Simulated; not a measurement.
**From PBE to G0W0: TlBr (Pm-3m)**

Aim: the quasiparticle gap of TlBr (Pm-3m), starting from PBE.

Calculated with an electronic-structure code; PBE, then G0W0 on it, plane waves, PAW.

## Step 1: The structure

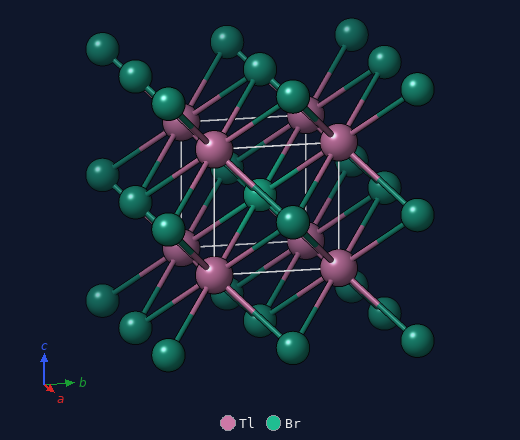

Start, viewed slightly off an axis; thallium pink, bromine teal. Some periodic images of atoms are drawn too.

The cell and positions come from the Crystallography Open Database and are kept as given unless a step says otherwise. Spin-orbit coupling is left out unless a step names it.

## Step 2: Bands along the symmetry lines

Levels along a band path and on the mesh show where this functional puts the band edges.

This step: DFT, PBE, plane waves, PAW; PAW set soft_1.

File input.yaml:

```yaml
crystal:
  lattice:
    - [3.98, 0.0, 0.0]
    - [0.0, 3.98, 0.0]
    - [0.0, 0.0, 3.98]
  atoms:
    - { symbol: Tl, position: [0.0, 0.0, 0.0] }
    - { symbol: Br, position: [0.5, 0.5, 0.5] }
kpoints:
  mp_grid: { grid: [6, 6, 6] }
  band_path:
    path:
      - [[0.0, 0.0, 0.0], [0.0, 0.5, 0.0], [0.5, 0.5, 0.0], [0.0, 0.0, 0.0], [0.5, 0.5, 0.5], [0.0, 0.5, 0.0]]
      - [[0.5, 0.5, 0.5], [0.5, 0.5, 0.0]]
    npoints: 10
hamiltonian:
  xc: pbe
  pseudopotentials: { kind: paw, paw: { folder: soft_1 } }
scf:
  occupations: { method: fermi_dirac, width: 0.02 }
  n_extra_bands: 4
output:
  eigenvalues: true
```

Launch:

```bash
$ dft run input.yaml --threads 24 --pin off --max-ram 82944MiB --backend cuda --events-out ev --progress --plain --runs-dir out --devices 1 --max-vram 78GiB
```

Numbers of over 12 decimals in the logs are rounded to 6 here.

What it wrote:

```text
scf.n_extra_bands = 4 over 10 filled bands (N_el = 20.0): the run solves 14 bands
GPUs: using 1 of 1 available (devices: 1).
Engine: dft, aarch64-unknown-linux-gnu
Pseudopotentials: kind: paw
Pseudopotential: Tl, paw, valence charge 13, recommended cutoff 420 eV (normal), soft_1/Tl.paw
Pseudopotential: Br, paw, valence charge 7, recommended cutoff 420 eV (normal), soft_1/Br.paw
Functional definition: PBE
  parameter kappa = 0.804
  parameter beta = 0.066725
  exchange = pbe_x(kappa = kappa, mu = beta*pi^2/3)
  correlation = pbe_c(beta = beta)
device memory: the entry about to start is reckoned to put 0.7 GiB on a device that reports 180.1 GiB free (of which the cap on the GPU budget leaves the run 78.0 GiB)
GPU FFT provider: cuFFT
GPU libraries: cuBLAS 13.8.1, cuFFT 12.4.0, cuSOLVER 12.3.2
GPU matrix products: emulated (plane waves: as basis.precision tells), large ones in fixed point in workspaces of 1.00 GiB
Crystal: 2 atoms, lattice volume = 63.045 Å³
Basis set: ecut = 420 eV, 1237 PW (Γ)
Bands: 14, of which v1, the nominal top of the filled ones, is band 10 counted from 1 (9 counted from 0)
Symmetry: 48 space group operations
Space group: Pm-3m (ITA 221), of the structure as read, at distance tolerance 4.0e-5 Å
k-points: 20 of 216
Non-local potential: Tl, projectors of the file, l = 0: 2, l = 1: 2, l = 2: 2, l = 3: 1
Non-local potential: Br, projectors of the file, l = 0: 2, l = 1: 2, l = 2: 2
PAW form: soft (Blöchl's): semilocal exchange-correlation on the pseudo side does not see the compensation charge
PAW one-centre angular grid: Tl, 590 points (default); XC on 64 Gauss nodes
PAW one-centre angular grid: Br, 110 points (default); XC on 64 Gauss nodes
Initial density: superposition of atomic densities (chi_scale 0.1, normalization cell, long waves kept (reshape's long-wave potential 0.00 eV rms))
Initial wavefunctions: pseudopotential atomic-orbital guess
GPU buffer pool allocated for 19683 grid points (all kernels)
GPU transforms: local potential and band sums: pruned to the plane-wave sphere, on 27×27×27
Functional: x = pbe(κ = 0.804, μ = 0.219515), c = pbe(β = 0.066725)
SCF iter   1: F=—  HF=-14231.575271 eV  |F-HF|=—  |Δ(HF+E_count)|=         —  Δρ=3.01e-2  dr2=1.07e0  ethr=3.10e-3  ⟨swp⟩=6.7  Hψ=1584  notcnv=0
preconditioner: auto → Resta (q_TF=auto, 2.253 Å⁻¹)  ε∞=3.4  [insulator: Δε(μ)=1.374 eV  Ē_g=13.526 eV  σ=0.020 eV  W_gap=1.00  n_scr=18 (ndim 8)  ℏωp=20.9 eV  f_vac=0.000  D(μ)=0.00/eV (n_scr^D=0)  ε∞_Penn≈3.4]
SCF iter   2: F=—  HF=-14231.212460 eV  |F-HF|=—  |Δ(HF+E_count)|=   3.63e-1  Δρ=9.30e-3  dr2=9.54e-2  ethr=3.10e-3  ⟨swp⟩=3.3  Hψ=706  notcnv=0
SCF iter   3: F=—  HF=-14231.180260 eV  |F-HF|=—  |Δ(HF+E_count)|=   3.22e-2  Δρ=3.43e-3  dr2=7.26e-3  ethr=4.77e-4  ⟨swp⟩=3.0  Hψ=677  notcnv=0
SCF iter   4: F=—  HF=-14231.179321 eV  |F-HF|=—  |Δ(HF+E_count)|=   9.39e-4  Δρ=4.37e-4  dr2=1.67e-4  ethr=3.63e-5  ⟨swp⟩=2.9  Hψ=539  notcnv=0
SCF iter   5: F=—  HF=-14231.179431 eV  |F-HF|=—  |Δ(HF+E_count)|=   1.10e-4  Δρ=1.54e-4  dr2=1.10e-5  ethr=8.37e-7  ⟨swp⟩=2.0  Hψ=480  notcnv=0
SCF iter   6: F=—  HF=-14231.179442 eV  |F-HF|=—  |Δ(HF+E_count)|=   1.08e-5  Δρ=2.21e-5  dr2=2.88e-7  ethr=5.50e-8  ⟨swp⟩=2.0  Hψ=458  notcnv=0
SCF iter   7: F=-14231.179443 eV  HF=-14231.179443 eV  |F-HF|=8.90e-9  |Δ(HF+E_count)|=   7.17e-7  Δρ=3.23e-6  dr2=6.12e-9  ethr=5.00e-10  ⟨swp⟩=4.5  Hψ=1269  notcnv=0
SCF 1 converged in 7 iterations: F = -14231.179443 eV  dr2 = 6.12e-9
  greatest PAW one-centre occupation: 0.967 electrons in one spin orbital (limit 2), on the Tl atom at site 0 (counted from 0), in its partial waves of l = 2
device memory: the entry about to start is reckoned to put 0.9 GiB on a device that reports 182.5 GiB free (of which the cap on the GPU budget leaves the run 78.0 GiB)
NSCF: frozen V_eff on 62 k-points, pencils in batches of 32, up to order 64
SCF converged after 7 iterations
Free energy (F): -14231.179443 eV
Harris-Foulkes:  -14231.179443 eV  (|F-HF|=8.90e-9)
Internal energy: -14231.179443 eV  (E = F + TS)
E sigma→0 (E₀):  -14231.179443 eV
Fermi energy:    6.179902 eV
--- Per-component energies (eV) ---
  E_band       = -39.584952
  E_kinetic    = 396.590534
  E_local      = -1134.763632  (includes V_loc(G=0)·N_el)
  E_nonlocal   = 367.484214
  E_hartree    = 403.326451
  E_xc         = -383.823008
  E_vxc        = -232.893535  (∫ρ·V_xc dr)
  E_paw        = -12497.043328  (= ΣΔE_a)
  E_vpaw       = -242.656392  (= ΣTr[D̂ρ^β])
  E_aug_tail   = -0.000044  (compensation charges beyond the density's cutoff)
  E_ewald      = -1382.950630
  E_smearing   = -0.000000  (= −TS)
  E_closure    = -0.000000  (closes the sum)
  Σ components = -14231.179443   (vs F -14231.179443, Δ=0.00e0)
--- Band table (eV; the first three rows and the last of 20) ---
  k-point 0: bands = [... 6 lower, 0.6001, 3.9456, 3.9456, 3.9456, 12.2608, 12.2608, 12.4815, 12.4815]
  k-point 1: bands = [... 6 lower, 0.3705, 4.0603, 4.0603, 4.1041, 10.4581, 12.1086, 12.1086, 12.4324]
  k-point 2: bands = [... 6 lower, -0.0738, 4.3091, 4.3091, 4.6573, 8.2976, 11.3778, 11.3778, 12.8938]
  k-point 19: bands = [... 6 lower, 2.4955, 3.3283, 3.3283, 3.3283, 7.3948, 7.3948, 7.3948, 18.0597]
```

Wall time 2.2 s (1 × NVIDIA GB200 (shared by 2 runs) with 24 threads of Arm Neoverse V2, shared host); peak memory 1 GiB; 2 s of CPU time.

In the SCF lines HF is the Harris–Foulkes energy and dr2 the Hartree energy of the density residual, in eV; the loop may stop once dr2 is under the threshold and the program's other checks hold. Hψ counts applications of the Hamiltonian.

This step gave:

```
filled bands         : 10
gap                  : 1.862 eV
valence top at       : X
conduction bottom at : X
least direct gap     : 1.862 eV
```

Over mesh and path the gap is 1.862 eV, direct, at k = (0.000, 0.500, 0.000).

Electronic bands along the path, in eV, zero at the top of the highest nominally filled band:

```csv
point,band 7,band 8,band 9,band 10,band 11,band 12,band 13,band 14
Γ,-4.65,-1.30,-1.30,-1.30,7.01,7.01,7.23,7.23
X,-5.54,-0.80,-0.80,0.00,1.86,5.77,5.77,8.01
M,-3.75,-2.93,-2.93,-0.72,4.87,4.87,7.39,7.69
Γ,-4.65,-1.30,-1.30,-1.30,7.01,7.01,7.23,7.23
R,-2.75,-1.92,-1.92,-1.92,2.15,2.15,2.15,12.81
X,-5.54,-0.80,-0.80,0.00,1.86,5.77,5.77,8.01
jump to R,-2.75,-1.92,-1.92,-1.92,2.15,2.15,2.15,12.81
M,-3.75,-2.93,-2.93,-0.72,4.87,4.87,7.39,7.69
```

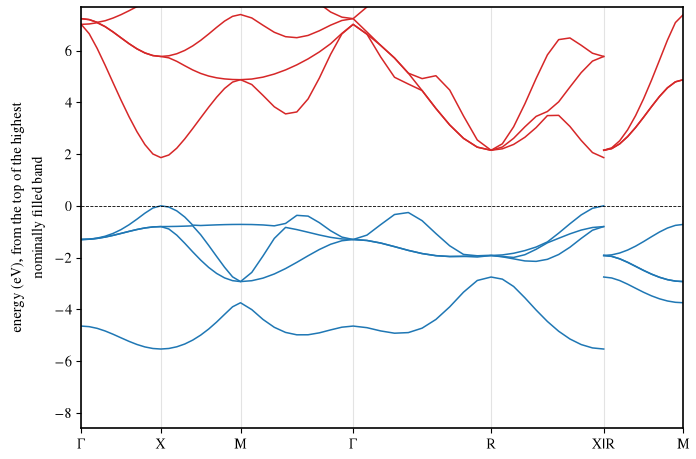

Electronic bands along the path; lines of filled and empty bands in two colours.

## Step 3: One-shot GW

G0W0 replaces the xc potential by a self-energy built once from the orbitals of the start. Levels are corrected in the window of bands that the input names, at points of the mesh.

This step: G0W0 on PBE, plane waves, PAW; PAW set soft_1.

input.yaml, the sections that differ from step 2:

```yaml
kpoints:
  mp_grid: { grid: [4, 4, 4] }
scf:
  occupations: { method: fixed }
gw:
  n_empty_bands: 404
  ecut_chi: 200.0
  qp_bands: [v2, c2]
  qp_kpoints: band_edges
  screening: { model: contour_deformation }
# crystal, hamiltonian: as in step 2
# output: removed
```

What it wrote:

```text
GPUs: using 1 of 1 available (devices: 1).
[...]
GPU FFT provider: cuFFT
GPU libraries: cuBLAS 13.8.1, cuFFT 12.4.0, cuSOLVER 12.3.2
[...]
Crystal: 2 atoms, lattice volume = 63.045 Å³
Basis set: ecut = 420 eV, 1237 PW (Γ)
Bands: 14, of which v1, the nominal top of the filled ones, is band 10 counted from 1 (9 counted from 0)
Symmetry: 48 space group operations
[...]
k-points: 10 of 64
[...]
GPU buffer pool allocated for 19683 grid points (all kernels)
[...]
SCF iter   1: F=—  HF=-14231.555894 eV  |F-HF|=—  |Δ(HF+E_count)|=         —  Δρ=2.98e-2  dr2=1.04e0  ethr=3.10e-3  ⟨swp⟩=4.0  Hψ=651  notcnv=0  defer=10
[...]
SCF iter   7: F=-14231.168012 eV  HF=-14231.168012 eV  |F-HF|=8.70e-9  |Δ(HF+E_count)|=   5.17e-7  Δρ=3.69e-6  dr2=6.89e-9  ethr=5.00e-10  ⟨swp⟩=5.8  Hψ=643  notcnv=0
SCF 1 converged in 7 iterations: F = -14231.168012 eV  dr2 = 6.89e-9
[...]
NSCF: frozen V_eff on 10 k-points, pencils in batches of 32, up to order 56
the band table was solved once the SCF had ended and its energy, with any forces and stress, was formed, with the checks that follow a solve (871 applications of the Hamiltonian). They found nothing against the state; the energy, forces and stress were not computed again (output.eigenvalues in the input reference)
[...]
NSCF: frozen V_eff on 10 k-points
G₀W₀ screening: q 1/10
[... further progress lines ...]
SCF converged after 7 iterations
Free energy (F): -14231.168012 eV
[...]
Internal energy: -14231.168012 eV  (E = F + TS)
E sigma→0 (E₀):  -14231.168012 eV
Fermi energy:    5.256802 eV
[...]
--- Band table (eV; the first three rows and the last of 10) ---
  k-point 0: bands = [... 6 lower, 0.5985, 3.9569, 3.9569, 3.9569, 12.2652, 12.2652, 12.4815, 12.4815]
  k-point 1: bands = [... 6 lower, 0.1454, 4.1931, 4.1931, 4.3374, 9.3343, 11.7400, 11.7400, 12.6412]
  k-point 2: bands = [... 6 lower, -0.2869, 4.4580, 4.4580, 5.2568, 7.1120, 11.0190, 11.0190, 13.2640]
  k-point 9: bands = [... 6 lower, 2.4911, 3.3394, 3.3394, 3.3394, 7.3945, 7.3945, 7.3945, 18.0671]
--- G₀W₀: contour deformation, 7 samples at zero and on the imaginary axis and 1 off it, 64 q-points, 404 empty bands' worth ---
  eigenvalues of the whole cell's RPA ε∞ on this k-mesh (on a slab, of 1 + 4πα/V) = 6.5778, 6.5778, 6.5778; static W/v taken at q = 0 is 0.152026
  bands read: the sum over 414 bands ends inside a degenerate multiplet in 3 slots, whose members it reads at an even weight; the widest, k=6: bands 414 to 415 (counted from 1) at 1/2 each
  gw.qp_kpoints: band_edges: 4 of 10 stored k-points solved, in 1 pass; an edge of the gap read off the rows below is read off those points alone
    valence top: of the k-points left out ik 6 came nearest to being solved in a further pass, in band 10 (counted from 1, as in the quasiparticle table): it holds the edge there only if its correction is more favourable than any solved in that band by at least 0.543 eV; those differ by 0.048 eV
    conduction bottom: of the k-points left out ik 8 came nearest to being solved in a further pass, in band 12 (counted from 1, as in the quasiparticle table): it holds the edge there only if its correction is more favourable than any solved in that band by at least 1.556 eV; those differ by 0.227 eV
    ik  band        ε_KS         Σx   Σc(E_QP)       V_xc       Z   E_QP_lin       E_QP  E_QP is
     2     9      4.4580   -19.7109     2.5763   -16.1094  0.7323     3.3996     3.4327  root
     2    10      5.2568   -18.9958     1.2845   -16.6677  0.7598     4.1855     4.2133  root
     2    11      7.1120    -6.8242    -3.3356   -10.2417  0.8020     7.1940     7.1939  root
     2    12     11.0190    -6.5955    -4.1519   -11.0529  0.7733    11.3269    11.3245  root
     3     9      4.3413   -19.3973     2.6060   -15.7702  0.7306     3.2865     3.3201  root
     3    10      4.8888   -19.1583     1.7674   -16.3492  0.7499     3.8169     3.8471  root
     3    11      8.8762    -6.9018    -3.7324   -10.7996  0.7933     9.0421     9.0417  root
     3    12     10.6990    -8.4421    -4.1681   -12.8337  0.7589    10.9240    10.9225  root
     5     9      2.3279   -17.0061     3.1617   -12.8757  0.6931     1.3082     1.3593  root
     5    10      4.5420   -19.5856     2.5625   -16.0117  0.7319     3.4986     3.5306  root
     5    11     10.1259    -8.6348    -4.0384   -12.8899  0.7616    10.3439    10.3426  root
     5    12     10.1259    -8.6348    -4.0384   -12.8899  0.7616    10.3439    10.3426  root
     9     9      3.3394   -19.0122     2.9324   -15.0207  0.7157     2.2357     2.2802  root
     9    10      3.3394   -19.0122     2.9324   -15.0207  0.7157     2.2357     2.2802  root
     9    11      7.3945    -6.0888    -3.3796    -9.5470  0.8012     7.4734     7.4732  root
     9    12      7.3945    -6.0888    -3.3796    -9.5470  0.8012     7.4734     7.4732  root
```

It took 4.3 s on 1 × NVIDIA GB200 (shared by 2 runs) with 24 threads; peak memory 1.5 GiB.

Numbers from this step:

- bands summed: 414
- RPA ε∞ on this mesh (eigenvalues): 6.578, 6.578, 6.578
- plane waves in the screening matrix: 437
- q-points in the mesh: 64
- G0W0 gap over the corrected points: 2.981 eV
- k of the valence top: 0, 0, -0.5
- k of the conduction bottom: 0, 0, -0.5
- starting gap on the mesh: 1.855 eV
- Z at the valence top: 0.7598
- Z at the conduction bottom: 0.8020
- least direct G0W0 gap over the corrected points: 2.981 eV

Over 4 of 10 irreducible mesh points the G0W0 gap is 2.981 eV, direct, at k = (0.000, 0.000, -0.500). The PBE gap of this run on the mesh is 1.855 eV. The two states that bound the G0W0 gap lie that far apart at the start, so the correction of the gap is 2.981 − 1.855 = +1.126 eV. The start of this run differs from the step before in mesh (6×6×6 and 4×4×4).

Labels follow the order of the start: v1 is the top filled band, c1 the lowest empty one; levels that stay degenerate share a row, the window can cut a multiplet, doubted levels are not marked in this list, bands outside the window were not corrected, and the list may be a part of the corrected levels. The levels before and after the correction (eV, zero at the valence-band top of each column):

```csv
,conduction bottom,valence top
Kohn-Sham,1.86,0.00
G0W0,2.98,0.00
```

```csv
,level,occupation,energy (eV)
Kohn-Sham,(0 0 -0.5) v2,2,-0.799
Kohn-Sham,(0 0 -0.5) v1,2,0.000
Kohn-Sham,(0 0 -0.5) c1,0,1.855
Kohn-Sham,(0 0 -0.5) c2,0,5.762
G0W0,(0 0 -0.5) v2,2,-0.781
G0W0,(0 0 -0.5) v1,2,0.000
G0W0,(0 0 -0.5) c1,0,2.981
G0W0,(0 0 -0.5) c2,0,7.111
```

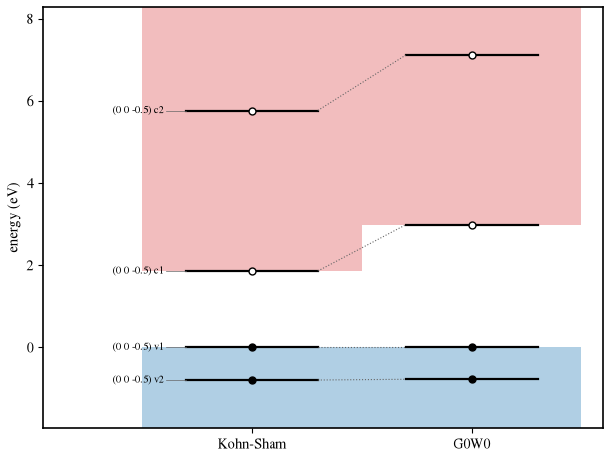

Levels before and after the correction. Shaded: valence and conduction bands. Filled marks are occupied levels, open marks empty ones.

The parts of the quasiparticle energy for the two states that bound the G0W0 gap, in eV on the run's own scale (QP = start + Σx + Σc − Vxc, with Σc at the quasiparticle energy):

```csv
edge,k,band,start,Σx,Σc,Vxc,Z,QP
valence top,"(0.000, 0.000, -0.500)",10,5.257,−18.996,1.284,−16.668,0.760,4.213
conduction bottom,"(0.000, 0.000, -0.500)",11,7.112,−6.824,−3.336,−10.242,0.802,7.194
```

(Part 1 of 2 ends here.)

[Paths, hosts, dates, memory and timing lines, banners, echoed tables and standing remarks are left out of the program output.]

[Logs are printed without paths, hosts, clocks, repeated set-up lines and the standing remarks that a program may print on its own settings, such as how far it seeks lower states.]

[Runs of the session that timed out or met a known fault of the program may be left out.]

[Cells called generated may have been cut or substituted from an entry of the Crystallography Open Database or the Materials Project.]

[Hosts, paths, dates, database ids (printed as entryN), source tags and the programs' standing remarks are cut or masked in the printed files.]

[Where an RPA ε∞ is given, it is that of the G0W0 mesh and is not shown converged in it. Names of k-points follow the symmetry that the program found, which can be lower than the space group named. Band edges on a path are those of the sampled points; other points can move an edge, and change direct to indirect where valleys lie close.]

[Hybrid gaps are those of their k-mesh and are not shown converged in it.]
